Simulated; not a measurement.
Single-point calculation of Al2GaN3

System: Al2GaN3 (P3m1, 12 atoms in the cell).
Method: DFT PBE, scalar-relativistic, plane waves, PAW, no spin polarisation.

The structure was made by a generator, so it may or may not be a known phase.

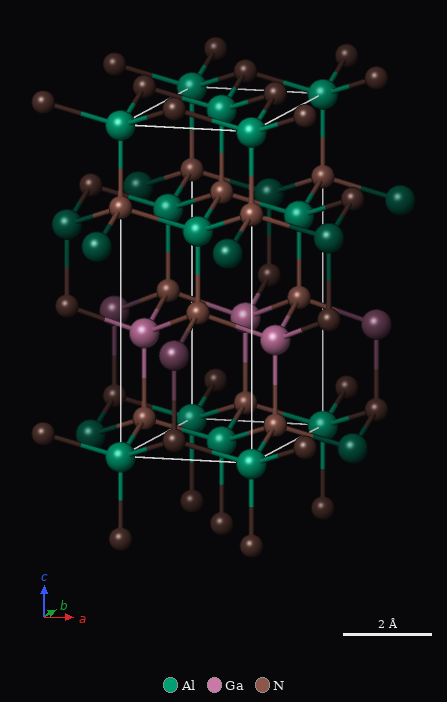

Figure 1. The structure (ball-and-stick view of the cell of the calculation, seen slightly off an axis; neighbours outside the cell are drawn fainter).

The input:
```yaml
crystal:
  lattice:
    - [1.5738086001, -2.7259164568, 0.0]
    - [-4.7214258003, -2.7259164567, 0.0]
    - [0.0, 0.0, -7.711439606]
  atoms:
    - { symbol: Al, position: [0.0, 1.0, 0.9975501464] }
    - { symbol: Al, position: [0.5, 0.5, 0.9975501464] }
    - { symbol: Al, position: [0.0, 0.6666666667, 0.6695648043] }
    - { symbol: Al, position: [0.5, 0.1666666667, 0.6695648043] }
    - { symbol: Ga, position: [0.5, 0.8333333333, 0.332924771] }
    - { symbol: Ga, position: [0.0, 0.3333333333, 0.332924771] }
    - { symbol: "N", position: [0.5, 0.8333333333, 0.0764590296] }
    - { symbol: "N", position: [0.0, 0.3333333333, 0.0764590296] }
    - { symbol: "N", position: [0.0, 0.6666666667, 0.4235415645] }
    - { symbol: "N", position: [0.5, 0.1666666667, 0.4235415645] }
    - { symbol: "N", position: [0.0, 1.0, 0.7499596843] }
    - { symbol: "N", position: [0.5, 0.5, 0.7499596843] }
basis:
  ecutwfc: 420
kpoints:
  mp_grid: { grid: [4, 4, 2] }
hamiltonian:
  xc: pbe
scf:
  occupations: { method: gaussian, width: 0.1 }
  lower_state_search: "off"
output:
  forces: true
  stress: true
  eigenvalues: true
```

Launched with:
```bash
dft run input.yaml --threads 1 --pin off --max-ram 2560MiB --backend cpu --events-out ev --progress --plain --runs-dir out
```

Output:
```
Engine: dft, aarch64-unknown-linux-gnu
Pseudopotentials: kind: paw
Pseudopotential: Al, paw, valence charge 3, recommended cutoff 420 eV (normal), Al.paw
Pseudopotential: Ga, paw, valence charge 13, recommended cutoff 420 eV (normal), Ga.paw
Pseudopotential: N, paw, valence charge 5, recommended cutoff 420 eV (normal), N.paw
Functional definition: PBE
  parameter kappa = 0.804
  parameter beta = 0.06672455060314922
  exchange = pbe_x(kappa = kappa, mu = beta*pi^2/3)
  correlation = pbe_c(beta = beta)
Crystal: 12 atoms, lattice volume = 132.330 Å³
Basis set: ecut = 420 eV, 2561 PW (Γ), exchange–correlation on 48×80×108 points (8 copies of the dense FFT grid, shifted against one another)
Bands: 46, of which v1, the nominal top of the filled ones, is band 34 counted from 1 (33 counted from 0)
Symmetry: 4 space group operations
Space group: P3m1 (ITA 156), of the structure as read, at distance tolerance 5.1e-5 Å
k-points: 18 of 32 (time reversal used)
Non-local potential: Al, projectors of the file, l = 0: 2, l = 1: 2, l = 2: 1
Non-local potential: Ga, projectors of the file, l = 0: 2, l = 1: 2, l = 2: 3, l = 3: 1
Non-local potential: N, projectors of the file, l = 0: 2, l = 1: 2, l = 2: 1
PAW form: soft (Blöchl's): semilocal exchange-correlation on the pseudo side does not see the compensation charge
PAW one-centre angular grid: Al, 110 points (default); XC on 64 Gauss nodes
PAW one-centre angular grid: Ga, 590 points (default); XC on 64 Gauss nodes
PAW one-centre angular grid: N, 110 points (default); XC on 64 Gauss nodes
Initial density: superposition of atomic densities (neutral atoms: chi_scale 0, normalization atom), corrected by the library's trained network
Initial wavefunctions: pseudopotential atomic-orbital guess
Functional: x = pbe(κ = 0.804, μ = 0.2195149727645171), c = pbe(β = 0.06672455060314922)
SCF iter   1: F=—  HF=-12032.546301 eV  |F-HF|=—  |Δ(HF+E_count)|=         —  Δρ=1.94e-3  dr2=1.50e-2  ethr=1.77e-3  ⟨swp⟩=8.4  Hψ=3875  notcnv=0  defer=7
preconditioner: auto → Resta (q_TF=auto, 2.442 Å⁻¹)  ε∞=4.2  [insulator: Δε(μ)=2.878 eV  Ē_g=14.930 eV  σ=0.100 eV  W_gap=1.00  n_scr=26 (ndim 8)  ℏωp=26.6 eV  f_vac=0.000  D(μ)=0.00/eV (n_scr^D=0)  ε∞_Penn≈4.2]
SCF iter   2: F=—  HF=-12032.543566 eV  |F-HF|=—  |Δ(HF+E_count)|=   2.73e-3  Δρ=1.01e-3  dr2=2.53e-3  ethr=2.21e-5  ⟨swp⟩=2.3  Hψ=1553  notcnv=0  defer=7
SCF iter   3: F=—  HF=-12032.543071 eV  |F-HF|=—  |Δ(HF+E_count)|=   4.95e-4  Δρ=4.48e-4  dr2=7.42e-4  ethr=3.72e-6  ⟨swp⟩=2.1  Hψ=1314  notcnv=0
automatic band count: iteration 3 solves 42 bands in place of 46: the levels show a gap, and the empty bands left out lie too high to hold charge; the band table lists the bands solved (type scf.n_extra_bands for more)
SCF iter   4: F=—  HF=-12032.542867 eV  |F-HF|=—  |Δ(HF+E_count)|=   2.05e-4  Δρ=1.51e-4  dr2=2.65e-5  ethr=1.09e-6  ⟨swp⟩=2.2  Hψ=1078  notcnv=0
SCF iter   5: F=—  HF=-12032.542532 eV  |F-HF|=—  |Δ(HF+E_count)|=   3.34e-4  Δρ=7.22e-5  dr2=6.08e-6  ethr=3.89e-8  ⟨swp⟩=2.0  Hψ=1330  notcnv=0
SCF iter   6: F=—  HF=-12032.542531 eV  |F-HF|=—  |Δ(HF+E_count)|=   1.74e-6  Δρ=1.68e-5  dr2=2.59e-7  ethr=8.94e-9  ⟨swp⟩=2.0  Hψ=1318  notcnv=0
SCF iter   7: F=-12032.542531 eV  HF=-12032.542531 eV  |F-HF|=4.11e-8  |Δ(HF+E_count)|=   1.34e-7  Δρ=7.98e-6  dr2=6.53e-8  ethr=1.47e-10  ⟨swp⟩=9.2  Hψ=3284  notcnv=0
SCF 1 converged in 7 iterations: F = -12032.542531 eV  dr2 = 6.53e-8
  greatest PAW one-centre occupation: 0.995 electrons in one spin orbital (limit 2), on the Ga atom at site 5 (counted from 0), in its partial waves of l = 2
SCF converged after 7 iterations
Free energy (F): -12032.542531 eV
Harris-Foulkes:  -12032.542531 eV  (|F-HF|=4.11e-8)
Internal energy: -12032.542531 eV  (E = F + TS)
E sigma→0 (E₀):  -12032.542531 eV
Fermi energy:    9.281048 eV
--- Per-component energies (eV) ---
  E_band       = 11.425197
  E_kinetic    = 1125.853171
  E_local      = -6409.935918  (includes V_loc(G=0)·N_el)
  E_nonlocal   = 1169.407006
  E_hartree    = 2895.310107
  E_xc         = -663.053807
  E_vxc        = -697.674701  (∫ρ·V_xc dr)
  E_paw        = -6620.462378  (= ΣΔE_a)
  E_vpaw       = -966.853474  (= ΣTr[D̂ρ^β])
  E_aug_tail   = 0.000516  (compensation charges beyond the density's cutoff)
  E_ewald      = -3529.661227
  E_smearing   = -0.000000  (= −TS)
  E_closure    = -0.000000  (closes the sum)
  Σ components = -12032.542531   (vs F -12032.542531, Δ=0.00e0)
--- Forces (eV/Å), atoms counted from 1 ---
  atom   1  Al     0.00644170     0.00371912    -0.00501213
  atom   2  Al     0.00644170     0.00371912    -0.00501213
  atom   3  Al     0.00660521     0.00381352    -0.00049420
  atom   4  Al     0.00660521     0.00381352    -0.00049420
  atom   5  Ga    -0.00248063    -0.00143219    -0.00302182
  atom   6  Ga    -0.00248063    -0.00143219    -0.00302182
  atom   7  N     -0.00659625    -0.00380834     0.00636876
  atom   8  N     -0.00659625    -0.00380834     0.00636876
  atom   9  N      0.00264576     0.00152753    -0.00402090
  atom  10  N      0.00264576     0.00152753    -0.00402090
  atom  11  N     -0.00661965    -0.00382186     0.00615318
  atom  12  N     -0.00661965    -0.00382186     0.00615318
  max |Σ_I F_I| component: 5.42e-5 eV/Å
--- Stress (GPa, compression-positive) ---
       -0.043995      -0.161302       0.058258
       -0.161302       0.142260       0.033635
        0.058230       0.033619      -0.091812
  P = ⅓ Tr σ = 0.0022 GPa (0.022 kbar)
--- Band table (eV; the first three rows and the last of 18) ---
  k-point 0: bands = ["-7.5377", "-6.7366", "-6.6379", "-6.0747", "-5.9051", "-5.2965", "-5.2965", "-5.2308", "-5.1591", "-5.1173", "-5.0379", "-5.0367", "-4.9808", "-4.7330", "-4.4265", "-3.6893", "1.6903", "2.2623", "2.5301", "2.5845", "3.2193", "5.5448", "5.5848", "5.7662", "5.9589", "6.5172", "6.6969", "6.9291", "6.9301", "7.1229", "7.1241", "7.6289", "7.8730", "7.8753", "10.6853", "10.9616", "13.3514", "13.9453", "14.1170", "14.4539", "14.8762", "16.1948"]
  k-point 1: bands = ["-7.3155", "-7.0793", "-6.6390", "-6.0941", "-5.8984", "-5.2966", "-5.2965", "-5.2289", "-5.1591", "-5.1211", "-5.0379", "-5.0367", "-4.9808", "-4.4947", "-4.4205", "-3.7103", "1.4044", "1.4793", "2.6338", "3.0299", "4.7499", "4.9790", "5.3531", "5.8377", "5.9516", "5.9723", "6.8864", "6.8875", "6.9829", "7.0273", "7.1938", "7.1949", "7.8408", "7.8431", "11.8941", "12.0588", "12.4584", "12.4965", "13.6001", "14.0257", "16.0186", "16.7819"]
  k-point 2: bands = ["-7.3696", "-6.6984", "-6.6512", "-6.0777", "-5.9496", "-5.3707", "-5.2688", "-5.2527", "-5.1682", "-5.1567", "-5.0644", "-5.0373", "-5.0013", "-4.6260", "-4.6232", "-3.9190", "2.1487", "2.6476", "2.8163", "3.0740", "3.3338", "5.0402", "5.4515", "5.7442", "6.1030", "6.4251", "6.6193", "6.6450", "6.6548", "6.8277", "6.8424", "7.0811", "7.5540", "7.6732", "11.5908", "11.6221", "13.8031", "13.8860", "14.4359", "14.7339", "15.1669", "16.2536"]
  k-point 17: bands = ["-6.6391", "-6.6391", "-5.8984", "-5.8984", "-5.2284", "-5.2284", "-5.1595", "-5.1595", "-5.1208", "-5.1208", "-4.9813", "-4.9813", "-4.4203", "-4.4203", "-3.7104", "-3.7104", "1.4049", "1.4049", "2.6347", "2.6347", "3.0308", "3.0308", "4.7501", "4.7501", "4.9788", "4.9788", "5.8370", "5.8370", "5.9507", "5.9507", "6.9832", "6.9832", "7.0262", "7.0262", "12.0586", "12.0586", "12.4582", "12.4582", "13.6003", "13.6003", "16.0181", "16.0181"]
```

Key numbers:

- outcome: converged
- space group (tolerance 0.01 Å): P3m1 (156)
- electrons treated: 68
- free energy: −12032.5425 eV
- Fermi energy: 9.281 eV
- gap on the k-point mesh: 2.81 eV
- pressure: 0.00 GPa
- largest force (length of the vector): 0.010 eV/Å
- hardware: 1 thread of Arm Neoverse V1, 24 GiB of memory available, shared host
- wall time: 9.6 s
- peak memory: 0.36 GiB
